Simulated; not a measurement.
# TlAsPd₆: what the electrons do

Space group R-3m; the calculation finds a residual pressure of about −9 GPa at this fixed cell. The cell comes from a database of computed structures, not from a measurement.

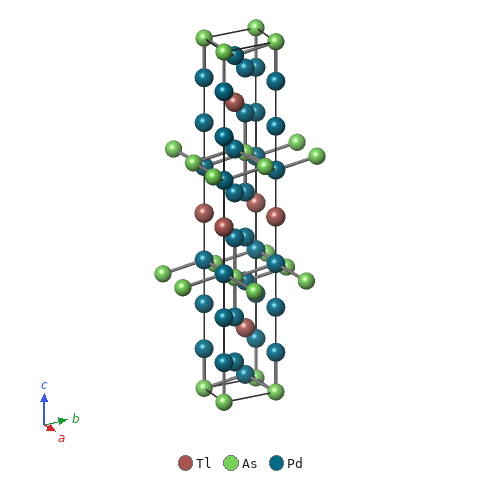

The conventional cell.

```
Tl As Pd
1.0
     4.55701    0.00000    0.00000
    -2.27850    3.94648    0.00000
     0.00000    0.00000   21.97932
Tl As Pd
3 3 18
Direct
  0.66667 0.33333 0.83333
  0.00000 0.00000 0.50000
  0.33333 0.66667 0.16667
  0.66667 0.33333 0.33333
  0.33333 0.66667 0.66667
  0.00000 0.00000 0.00000
  0.66667 0.33333 0.69993
  0.00000 0.00000 0.36659
  0.33333 0.66667 0.03326
  0.00000 0.00000 0.88701
  0.66667 0.33333 0.22035
  0.33333 0.66667 0.55368
  0.66667 0.33333 0.44632
  0.33333 0.66667 0.77965
  0.00000 0.00000 0.11299
  0.66667 0.33333 0.96674
  0.00000 0.00000 0.63341
  0.33333 0.66667 0.30007
  0.00000 0.00000 0.75858
  0.66667 0.33333 0.09192
  0.33333 0.66667 0.42525
  0.66667 0.33333 0.57475
  0.33333 0.66667 0.90808
  0.00000 0.00000 0.24142
```

These are results of an electronic-structure code, DFT PBEsol, scalar-relativistic, plane waves, PAW, not measurements.

Core electrons are frozen (PAW), so the maps are meaningful between the atoms, not at the nuclei.

## 1. Bonding charge

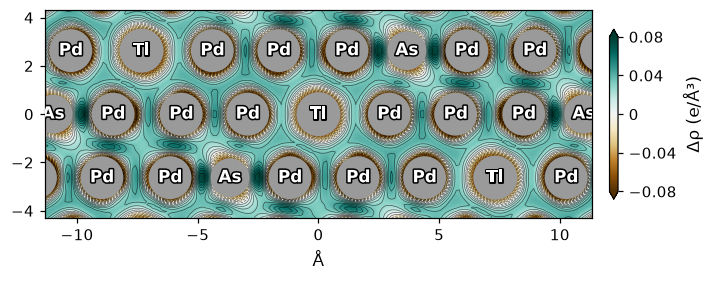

*Deformation density (self-consistent density less superposed neutral spherical atoms): a map on the (110) plane of the conventional cell, with grey discs over the atomic cores. Cores are masked to 0.9 Å (Tl), 0.8 Å (As) and 0.9 Å (Pd).*

Question: What does the deformation density say about the bonding?

Answer: As–Pd (2.48 Å): Δρ is +0.08 e/Å³ at the midpoint, where it peaks: a build-up of bond charge.
Pd–Pd (2.67 Å): Δρ is +0.06 e/Å³ at the midpoint.
Pd–Tl (2.88 Å): Δρ is +0.03 e/Å³ at the midpoint.
Over the whole cell, outside the masked cores, the largest gain, 0.08 e/Å³, lies 1.2 Å from an arsenic nucleus and 1.3 Å from a palladium one, and the largest loss lies at the edge of the masked core of Pd.
In all about 0.34 e an atom is rearranged against the free atoms.
Bader charges: Tl +0.42, As +0.23 and Pd −0.11 e.

## 2. States by energy

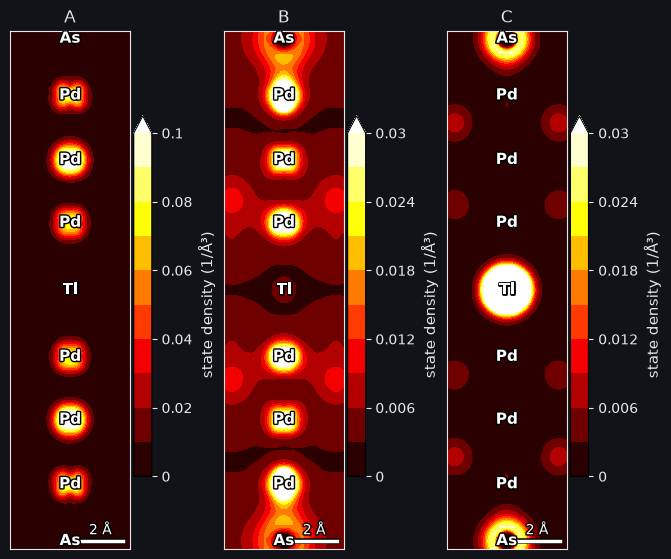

TlAsPd₆: densities of the states in three energy windows, on the (010) plane of the conventional cell.

Question: The windows, about the Fermi level, are −12.0 to −11.2 eV, −6.0 to −4.0 eV and −1.2 to 0.0 eV. Which panel shows which?

Answer: Panel A: −1.2 to 0.0 eV, the filled states just under the Fermi level, mainly Pd 4d (90 %).
Panel B: −6.0 to −4.0 eV, the lower third of the occupied valence band, mainly Pd 4d (65 %), As 4p (25 %) and Tl 6p (10 %).
Panel C: −12.0 to −11.2 eV, a separate group of bands, mainly Tl 5d (80 %) and As 4s (15 %).
The characters are Löwdin shares on a minimal set of atomic orbitals.

## 3. Change of volume

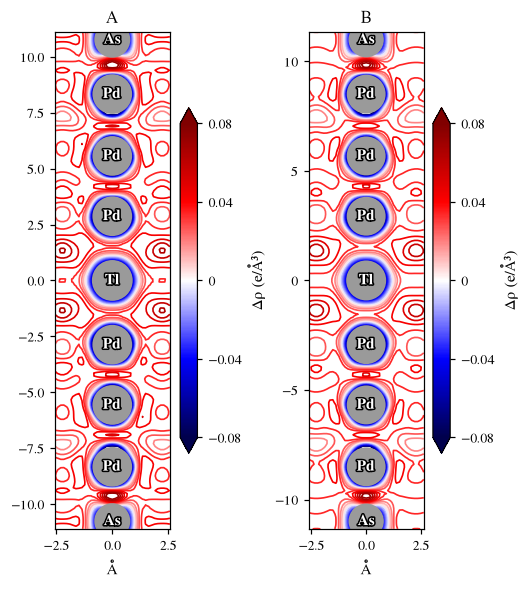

TlAsPd₆: deformation density on the (010) plane of the conventional cell at two volumes, with the same fractional coordinates and one colour scale. Grey discs cover the cores. Panel A has 94 % of the volume of panel B.

Question: How do bonds, bonding charge and pressure respond to this change of volume?

Answer: From B to A, As–Pd goes from 2.48 to 2.43 Å, and Δρ at its midpoint from +0.077 to +0.083 e/Å³. From B to A, Pd–Pd goes from 2.67 to 2.62 Å, and Δρ at its midpoint from +0.06 to +0.07 e/Å³. From B to A, Pd–Tl goes from 2.88 to 2.82 Å, and Δρ at its midpoint from +0.03 to +0.04 e/Å³. The pressure is −9.1 GPa in B and 0.0 GPa in A. Bader charges in B: Tl +0.42, As +0.23 and Pd −0.11 e; in A: Tl +0.43, As +0.27 and Pd −0.12 e. The rearranged charge is 0.34 e an atom in B and 0.34 e in A.

## 4. Putting it together

Charge passes from Tl (Pauling electronegativity 1.62, the largest loss an atom) to Pd (2.20, the largest gain), the direction that the scale predicts. The two pressures give a mean stiffness −ΔP/Δln V of about 146 GPa over this range, with the atoms held at their fractional positions.

Run times: 3.4 min (base cell), 3.1 min (state densities) and 3.4 min (scaled cell), on 2 threads of Arm Neoverse N1 (shared host).
